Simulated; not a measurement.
# The crystal structure of TaSbO₄

TaSbO₄, orthorhombic, space group Pnna (No. 52), with a = 5.558 Å, b = 11.827 Å and c = 4.945 Å. The picture shows the structure after relaxing cell and atoms with PBEsol.

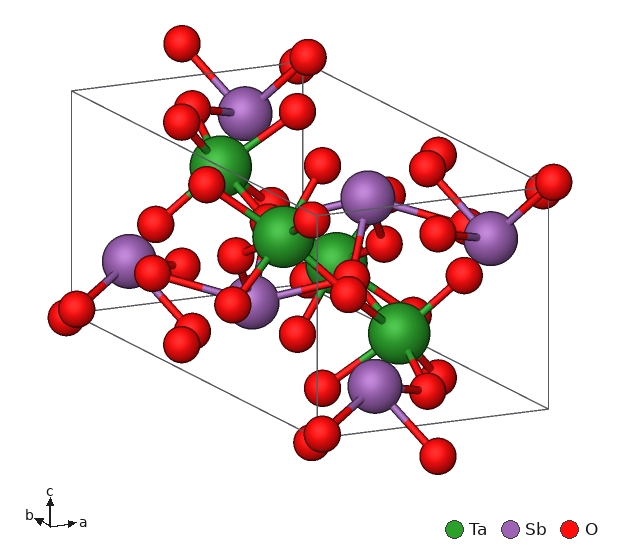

Thin lines mark the conventional cell. Atoms beyond the cell are drawn where they complete the neighbours of those inside.

Around each Ta lie six O, at the corners of a distorted octahedron, two at 1.90 Å and four at 2.02–2.04 Å. Each Sb has four O neighbours, two at 2.04 Å and two at 2.23 Å. The TaO₆ octahedra share corners with one another. The bonds link all atoms into one three-dimensional net.

The conventional cell holds 4 formula units in 325.0 Å³, which makes a density of 7.49 g/cm³. The structure is taken as given: this run doesn't tell whether it is the form that the compound takes at room conditions.

Measured cost: 99 s on 4 threads of Intel Xeon Platinum 8375C at 2.90GHz (Ice Lake), shared host (cell relaxation, PBEsol, TaSbO4, 24 atoms, k-mesh 5×3×6, cutoff 420 eV).
